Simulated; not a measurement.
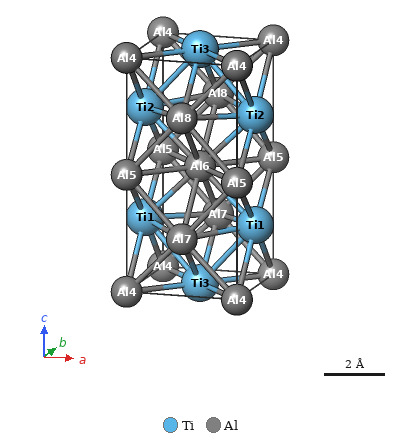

Fig. 1: The structure as given in the input (ball-and-stick view of the cell of the calculation, seen slightly off an axis; atoms are numbered from 1 in the order of the input). An atom can appear more than once, as a periodic image.

# Geometry relaxation, with input and output: Ti$_{3}$Al$_{5}$ (part 1 of 2)

- system: Ti$_{3}$Al$_{5}$ (Pmmm, 8 atoms in the cell)
- method: DFT PBEsol, scalar-relativistic, plane waves, PAW, no spin polarisation

The structure derives from a Materials Project entry. It belongs to a series of runs on one base structure; here: cell and atoms relaxed tightly for response. Figures and captions count atoms from 1; the log counts them from 0 in places.

**Output**
```
band count auto-derived: 35 (N_el = 51.0; filled up to band 26; 34 by the electrons, moments and atoms)
Engine: dft, x86_64-unknown-linux-gnu
Pseudopotentials: kind: paw
Pseudopotential: Ti, paw, valence charge 12, recommended cutoff 420 eV (normal), Ti.paw
Pseudopotential: Al, paw, valence charge 3, recommended cutoff 420 eV (normal), Al.paw
Functional definition: PBEsol
  exchange = pbesol_x
  correlation = pbesol_c
Crystal: 8 atoms, lattice volume = 125.205 Å³
Basis set: ecut = 420 eV, 2447 PW (Γ), exchange–correlation on 54×54×108 points (8 copies of the dense FFT grid, shifted against one another)
Bands: 35, of which v1, the nominal top of the filled ones, is band 26 counted from 1 (25 counted from 0)
Symmetry: 8 space group operations
Space group: Pmmm (ITA 47), of the structure as read, at distance tolerance 5.0e-5 Å
k-points: 144 of 600
Non-local potential: Ti, projectors of the file, l = 0: 3, l = 1: 2, l = 2: 3, l = 3: 1
Non-local potential: Al, projectors of the file, l = 0: 2, l = 1: 2, l = 2: 1
PAW form: soft (Blöchl's): semilocal exchange-correlation on the pseudo side does not see the compensation charge
PAW frozen core: Ti, regenerated for the run's functional, and the local potential with it (the file was generated under x = pbe(κ = 0.804, μ = 0.2195149727645171), c = pbe(β = 0.06672455060314922))
PAW frozen core: Al, regenerated for the run's functional, and the local potential with it (the file was generated under x = pbe(κ = 0.804, μ = 0.2195149727645171), c = pbe(β = 0.06672455060314922))
PAW one-centre angular grid: Ti, 590 points (default); XC on 64 Gauss nodes
PAW one-centre angular grid: Al, 110 points (default); XC on 64 Gauss nodes
Initial density: superposition of atomic densities (neutral atoms: chi_scale 0, normalization atom), corrected by the library's trained network
Initial wavefunctions: pseudopotential atomic-orbital guess
Functional: x = pbesol(κ = 0.804, μ = 0.12345679012345678), c = pbesol(β = 0.046)
SCF iter   1: F=—  HF=-10047.956771 eV  |F-HF|=—  |Δ(HF+E_count)|=         —  Δρ=6.22e-3  dr2=1.29e-1  ethr=1.77e-3  ⟨swp⟩=6.4  Hψ=22915  notcnv=0
preconditioner: auto → Kerker (q_TF=auto, 2.349 Å⁻¹)  [metal: Δε(μ)=0.014 eV  Ē_g=4.788 eV  σ=0.150 eV  W_gap=0.02  n_scr=30 (ndim 8)  ℏωp=17.2 eV  f_vac=0.000  D(μ)=4.63/eV (n_scr^D=38)]
SCF iter   2: F=—  HF=-10047.948239 eV  |F-HF|=—  |Δ(HF+E_count)|=   8.53e-3  Δρ=3.13e-3  dr2=3.90e-2  ethr=2.52e-4  ⟨swp⟩=1.0  Hψ=6192  notcnv=0
SCF iter   3: F=—  HF=-10047.944701 eV  |F-HF|=—  |Δ(HF+E_count)|=   3.54e-3  Δρ=4.02e-4  dr2=5.21e-4  ethr=7.64e-5  ⟨swp⟩=1.7  Hψ=5181  notcnv=0
SCF iter   4: F=—  HF=-10047.944621 eV  |F-HF|=—  |Δ(HF+E_count)|=   7.98e-5  Δρ=8.31e-5  dr2=1.84e-5  ethr=1.02e-6  ⟨swp⟩=2.0  Hψ=6643  notcnv=0
SCF iter   5: F=—  HF=-10047.944397 eV  |F-HF|=—  |Δ(HF+E_count)|=   2.24e-4  Δρ=2.53e-5  dr2=1.20e-6  ethr=3.61e-8  ⟨swp⟩=2.0  Hψ=7201  notcnv=0
SCF iter   6: F=—  HF=-10047.944397 eV  |F-HF|=—  |Δ(HF+E_count)|=   1.80e-7  Δρ=9.94e-6  dr2=1.62e-7  ethr=1.96e-10  ⟨swp⟩=6.5  Hψ=20445  notcnv=0
SCF iter   7: F=-10047.944397 eV  HF=-10047.944397 eV  |F-HF|=3.42e-9  |Δ(HF+E_count)|=   3.56e-8  Δρ=2.00e-6  dr2=5.16e-9  ethr=1.96e-10  ⟨swp⟩=4.6  Hψ=16104  notcnv=0
SCF 1 converged in 7 iterations: F = -10047.944397 eV  dr2 = 5.16e-9
  greatest PAW one-centre occupation: 0.999 electrons in one spin orbital (limit 2), on the Ti atom at site 2 (counted from 0), in its partial waves of l = 0
relax step   1: F+E_penalty+E_count = -10047.94439662 eV  Δ(F+E_penalty+E_count) = +0.000e0 eV  max|allowed force component| = 1.780e-2 eV/Å  Δτ_max = 0.0000 Å  P = +0.157 GPa  Ω = 125.205 Å³  (7 SCF iters, dr2 threshold 1.00e-7 eV, accepted)
Crystal: 8 atoms, lattice volume = 125.448 Å³
Basis set: ecut = 420 eV, 2455 PW (Γ), exchange–correlation on 54×54×108 points (8 copies of the dense FFT grid, shifted against one another)
Initial density: handed on by an earlier stage of this run
Initial wavefunctions: those handed on with the density
iter 1 solved again at ethr=9.97e-7 eV; its pass at ethr=3.10e-3 eV (dr2=5.08e-4 eV) is discarded
SCF iter   1: F=—  HF=-10047.944870 eV  |F-HF|=—  |Δ(HF+E_count)|=         —  Δρ=3.11e-4  dr2=5.18e-4  ethr=9.97e-7  ⟨swp⟩=2.0  Hψ=22713  notcnv=0
preconditioner: auto → Kerker (q_TF=auto, 2.348 Å⁻¹)  [metal: Δε(μ)=0.016 eV  Ē_g=4.780 eV  σ=0.150 eV  W_gap=0.03  n_scr=30 (ndim 8)  ℏωp=17.2 eV  f_vac=0.000  D(μ)=4.77/eV (n_scr^D=38)]
SCF iter   2: F=—  HF=-10047.944840 eV  |F-HF|=—  |Δ(HF+E_count)|=   2.92e-5  Δρ=1.60e-4  dr2=1.69e-4  ethr=9.97e-7  ⟨swp⟩=1.0  Hψ=5040  notcnv=0
SCF iter   3: F=—  HF=-10047.944604 eV  |F-HF|=—  |Δ(HF+E_count)|=   2.37e-4  Δρ=2.22e-5  dr2=2.63e-6  ethr=3.31e-7  ⟨swp⟩=1.2  Hψ=5078  notcnv=0
iter 4 did not close the SCF: its close was put off for the readings that it lacked (scf_convergence_deferred on its scf_iter line)
SCF iter   4: F=-10047.944603 eV  HF=-10047.944603 eV  |F-HF|=1.66e-7  |Δ(HF+E_count)|=   8.59e-7  Δρ=8.09e-6  dr2=1.86e-7  ethr=5.17e-9  ⟨swp⟩=2.0  Hψ=6367  notcnv=0
iter 5 did not close the SCF: its close was put off for the readings that it lacked (scf_convergence_deferred on its scf_iter line)
SCF iter   5: F=-10047.944603 eV  HF=-10047.944603 eV  |F-HF|=6.41e-9  |Δ(HF+E_count)|=   3.94e-8  Δρ=2.61e-6  dr2=8.55e-9  ethr=3.66e-10  ⟨swp⟩=2.0  Hψ=7109  notcnv=0
SCF iter   6: F=-10047.944603 eV  HF=-10047.944603 eV  |F-HF|=4.07e-10  |Δ(HF+E_count)|=   1.83e-9  Δρ=7.36e-7  dr2=6.13e-10  ethr=1.68e-11  ⟨swp⟩=1.5  Hψ=14843  notcnv=0
SCF 2 converged in 6 iterations: F = -10047.944603 eV  dr2 = 6.13e-10
relax step   2: F+E_penalty+E_count = -10047.94460295 eV  Δ(F+E_penalty+E_count) = -2.063e-4 eV  max|allowed force component| = 5.647e-3 eV/Å  Δτ_max = 0.0023 Å  P = -0.084 GPa  Ω = 125.448 Å³  energy of the carried Pulay correction = -6.828e-5 eV  (6 SCF iters, dr2 threshold 1.97e-7 eV, accepted)
Crystal: 8 atoms, lattice volume = 125.354 Å³
iter 1 solved again at ethr=2.84e-7 eV; its pass at ethr=3.10e-3 eV (dr2=1.45e-4 eV) is discarded
SCF iter   1: F=—  HF=-10047.944887 eV  |F-HF|=—  |Δ(HF+E_count)|=         —  Δρ=1.56e-4  dr2=1.46e-4  ethr=2.84e-7  ⟨swp⟩=1.1  Hψ=18268  notcnv=0
preconditioner: auto → Kerker (q_TF=auto, 2.349 Å⁻¹)  [metal: Δε(μ)=0.011 eV  Ē_g=4.782 eV  σ=0.150 eV  W_gap=0.02  n_scr=30 (ndim 8)  ℏωp=17.2 eV  f_vac=0.000  D(μ)=4.76/eV (n_scr^D=38)]
SCF iter   2: F=—  HF=-10047.944890 eV  |F-HF|=—  |Δ(HF+E_count)|=   2.97e-6  Δρ=7.86e-5  dr2=4.90e-5  ethr=2.84e-7  ⟨swp⟩=1.0  Hψ=5040  notcnv=0
SCF iter   3: F=—  HF=-10047.944675 eV  |F-HF|=—  |Δ(HF+E_count)|=   2.15e-4  Δρ=1.16e-5  dr2=6.97e-7  ethr=9.61e-8  ⟨swp⟩=1.3  Hψ=5125  notcnv=0
SCF iter   4: F=—  HF=-10047.944666 eV  |F-HF|=—  |Δ(HF+E_count)|=   8.48e-6  Δρ=4.46e-6  dr2=2.91e-8  ethr=1.37e-9  ⟨swp⟩=2.0  Hψ=6653  notcnv=0
iter 5 did not close the SCF: its close was put off for the readings that it lacked (scf_convergence_deferred on its scf_iter line)
SCF iter   5: F=-10047.944666 eV  HF=-10047.944666 eV  |F-HF|=1.06e-9  |Δ(HF+E_count)|=   6.24e-9  Δρ=9.96e-7  dr2=1.57e-9  ethr=5.71e-11  ⟨swp⟩=2.5  Hψ=8519  notcnv=0
SCF iter   6: F=-10047.944666 eV  HF=-10047.944666 eV  |F-HF|=5.82e-11  |Δ(HF+E_count)|=  3.35e-10  Δρ=2.65e-7  dr2=9.67e-11  ethr=3.08e-12  ⟨swp⟩=1.8  Hψ=12813  notcnv=0
SCF 3 converged in 6 iterations: F = -10047.944666 eV  dr2 = 9.67e-11
relax step   3: F+E_penalty+E_count = -10047.94466601 eV  Δ(F+E_penalty+E_count) = -6.306e-5 eV  max|allowed force component| = 1.728e-3 eV/Å  Δτ_max = 0.0009 Å  P = +0.003 GPa  Ω = 125.354 Å³  energy of the carried Pulay correction = -4.183e-5 eV  (6 SCF iters, dr2 threshold 3.63e-8 eV, accepted)
Crystal: 8 atoms, lattice volume = 125.358 Å³
iter 1 solved again at ethr=8.48e-9 eV; its pass at ethr=3.10e-3 eV (dr2=4.33e-6 eV) is discarded
SCF iter   1: F=—  HF=-10047.944877 eV  |F-HF|=—  |Δ(HF+E_count)|=         —  Δρ=2.79e-5  dr2=4.39e-6  ethr=8.48e-9  ⟨swp⟩=1.0  Hψ=18260  notcnv=0
preconditioner: auto → Kerker (q_TF=auto, 2.349 Å⁻¹)  [metal: Δε(μ)=0.012 eV  Ē_g=4.782 eV  σ=0.150 eV  W_gap=0.02  n_scr=30 (ndim 8)  ℏωp=17.2 eV  f_vac=0.000  D(μ)=4.76/eV (n_scr^D=38)]
SCF iter   2: F=—  HF=-10047.944665 eV  |F-HF|=—  |Δ(HF+E_count)|=   2.11e-4  Δρ=1.39e-5  dr2=1.48e-6  ethr=8.48e-9  ⟨swp⟩=1.0  Hψ=5040  notcnv=0
SCF iter   3: F=—  HF=-10047.944665 eV  |F-HF|=—  |Δ(HF+E_count)|=   1.24e-7  Δρ=2.10e-6  dr2=2.47e-8  ethr=2.90e-9  ⟨swp⟩=1.3  Hψ=5109  notcnv=0
SCF iter   4: F=—  HF=-10047.944665 eV  |F-HF|=—  |Δ(HF+E_count)|=   1.63e-9  Δρ=7.56e-7  dr2=1.06e-9  ethr=4.84e-11  ⟨swp⟩=2.0  Hψ=6481  notcnv=0
iter 5 did not close the SCF: its close was put off for the readings that it lacked (scf_convergence_deferred on its scf_iter line)
SCF iter   5: F=-10047.944665 eV  HF=-10047.944665 eV  |F-HF|=8.55e-11  |Δ(HF+E_count)|=  2.26e-10  Δρ=1.87e-7  dr2=9.86e-11  ethr=2.07e-12  ⟨swp⟩=2.0  Hψ=7181  notcnv=0
SCF iter   6: F=-10047.944665 eV  HF=-10047.944665 eV  |F-HF|=7.28e-12  |Δ(HF+E_count)|=  1.82e-11  Δρ=5.34e-8  dr2=3.75e-12  ethr=1.00e-12  ⟨swp⟩=2.2  Hψ=14505  notcnv=0
SCF 4 converged in 6 iterations: F = -10047.944665 eV  dr2 = 3.75e-12
relax step   4: F+E_penalty+E_count = -10047.94466531 eV  Δ(F+E_penalty+E_count) = +7.082e-7 eV  max|allowed force component| = 1.077e-5 eV/Å  Δτ_max = 0.0002 Å  P = -0.000 GPa  Ω = 125.358 Å³  energy of the carried Pulay correction = -4.301e-5 eV  (6 SCF iters, dr2 threshold 1.87e-10 eV, accepted)
Initial wavefunctions: pseudopotential atomic-orbital guess (no wavefunctions were taken with the density)
iter 1 solved again at ethr=2.82e-7 eV; its pass at ethr=3.10e-3 eV (dr2=1.44e-4 eV) is discarded
SCF iter   1: F=—  HF=-10047.944924 eV  |F-HF|=—  |Δ(HF+E_count)|=         —  Δρ=4.00e-5  dr2=4.75e-8  ethr=2.82e-7  ⟨swp⟩=2.9  Hψ=34670  notcnv=0
eigensolver tolerance schedule: the retry pair's looser diagonalisation over-reported the residual by 3026.51 of it (diagonalisation noise at 0.38 of the residual, at the tolerance the schedule requests for it); recorded, not acted on — ethr = c·dr2/N_el stays at c = 1.0e-1
SCF iter   2: F=—  HF=-10047.944712 eV  |F-HF|=—  |Δ(HF+E_count)|=   2.12e-4  Δρ=2.02e-5  dr2=1.14e-8  ethr=9.31e-11  ⟨swp⟩=3.1  Hψ=11082  notcnv=0
SCF iter   3: F=—  HF=-10047.944711 eV  |F-HF|=—  |Δ(HF+E_count)|=   3.91e-7  Δρ=2.88e-6  dr2=4.12e-10  ethr=2.24e-11  ⟨swp⟩=1.0  Hψ=5041  notcnv=0
SCF iter   4: F=—  HF=-10047.944711 eV  |F-HF|=—  |Δ(HF+E_count)|=   8.00e-9  Δρ=1.54e-7  dr2=1.01e-11  ethr=1.00e-12  ⟨swp⟩=2.2  Hψ=6189  notcnv=0
SCF iter   5: F=—  HF=-10047.944711 eV  |F-HF|=—  |Δ(HF+E_count)|=  3.64e-12  Δρ=6.41e-8  dr2=3.34e-12  ethr=1.00e-12  ⟨swp⟩=1.0  Hψ=5040  notcnv=0
iter 6 did not close the SCF: its close was put off for the readings that it lacked (scf_convergence_deferred on its scf_iter line)
SCF iter   6: F=-10047.944711 eV  HF=-10047.944711 eV  |F-HF|=1.82e-12  |Δ(HF+E_count)|=  5.46e-12  Δρ=1.42e-8  dr2=2.06e-13  ethr=1.00e-12  ⟨swp⟩=1.0  Hψ=5040  notcnv=0
iter 7 did not close the SCF: its close was put off for the readings that it lacked (scf_convergence_deferred on its scf_iter line)
SCF iter   7: F=-10047.944711 eV  HF=-10047.944711 eV  |F-HF|=0.00e0  |Δ(HF+E_count)|=  1.82e-12  Δρ=4.47e-9  dr2=2.87e-14  ethr=1.00e-12  ⟨swp⟩=1.0  Hψ=5040  notcnv=0
iter 8 did not close the SCF: its close was put off for the readings that it lacked (scf_convergence_deferred on its scf_iter line)
SCF iter   8: F=-10047.944711 eV  HF=-10047.944711 eV  |F-HF|=0.00e0  |Δ(HF+E_count)|=    0.00e0  Δρ=2.18e-9  dr2=5.68e-15  ethr=1.00e-12  ⟨swp⟩=1.0  Hψ=5040  notcnv=0
iter 9 did not close the SCF: its close was put off for the readings that it lacked (scf_convergence_deferred on its scf_iter line)
SCF iter   9: F=-10047.944711 eV  HF=-10047.944711 eV  |F-HF|=0.00e0  |Δ(HF+E_count)|=    0.00e0  Δρ=1.04e-9  dr2=1.26e-15  ethr=1.00e-12  ⟨swp⟩=1.0  Hψ=5040  notcnv=0
SCF iter  10: F=-10047.944711 eV  HF=-10047.944711 eV  |F-HF|=0.00e0  |Δ(HF+E_count)|=    0.00e0  Δρ=7.38e-11  dr2=4.20e-18  ethr=1.00e-12  ⟨swp⟩=1.9  Hψ=11116  notcnv=0
SCF 5 converged in 10 iterations: F = -10047.944711 eV  dr2 = 4.20e-18
relax step   5: F+E_penalty+E_count = -10047.94471146 eV  Δ(F+E_penalty+E_count) = -4.615e-5 eV  max|allowed force component| = 1.530e-5 eV/Å  Δτ_max = 0.0000 Å  P = +0.001 GPa  Ω = 125.358 Å³  stress off target by 1.88e-3 GPa  SCF on the basis re-selected at this cell (its energy is not comparable with the rows above)  (10 SCF iters)
```

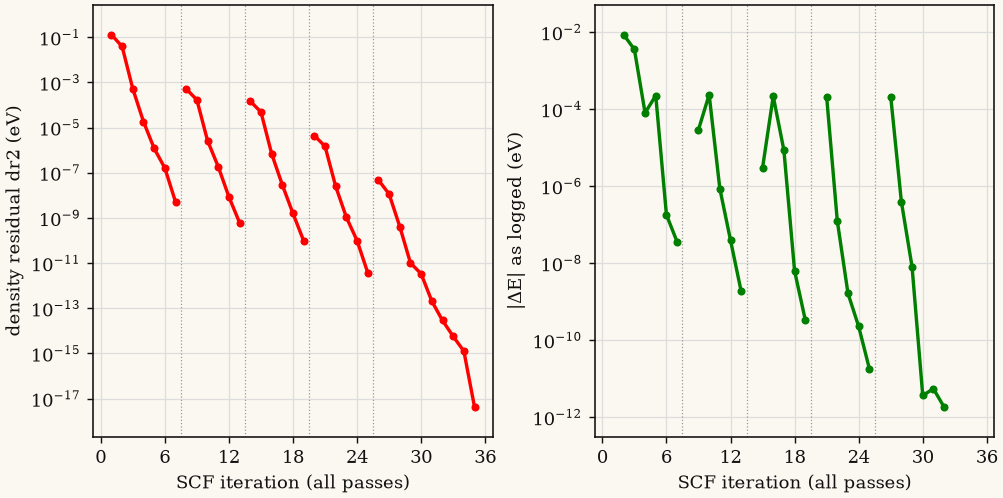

Fig. 2: Convergence of the self-consistent field: density residual dr2 and size of the energy change against the SCF iteration. The dotted lines part the SCF passes of the relaxation: geometry steps, rejected trials and re-solves on a re-selected basis. The 5 passes take 6 to 10 iterations each, 35 in all.

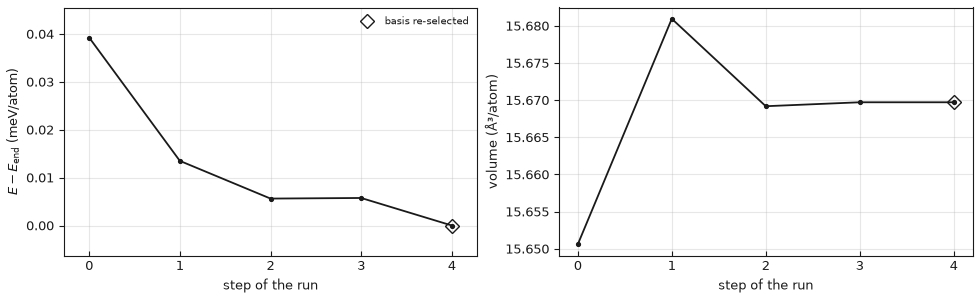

Fig. 3: Progress of the relaxation, step by step (the first geometry is step 0 here and step 1 in the log). The atoms keep their places relative to the cell (all moves are under 0.005 Å). After 3 geometry steps the energy has fallen by next to nothing (0.0 meV per atom). The largest force component goes from 0.018 to under 0.0001 eV/Å. The pressure goes from 0.16 to 0.00 GPa. A last SCF at the same geometry on a re-selected plane-wave basis shifts the energy by next to nothing (0.0 meV per atom).

Time and hardware: a run of the PBEsol cell relaxation behind this (8 atoms in its input) took 40 s of wall time on 4 threads of Intel Xeon Platinum 8488C (Sapphire Rapids), with a peak memory of 0.86 GiB. The command was `dft run input.yaml --threads 4 --pin off --max-ram 12288MiB --backend cpu --events-out ev --progress --plain --runs-dir out`. The host was shared, and the program was a development build.
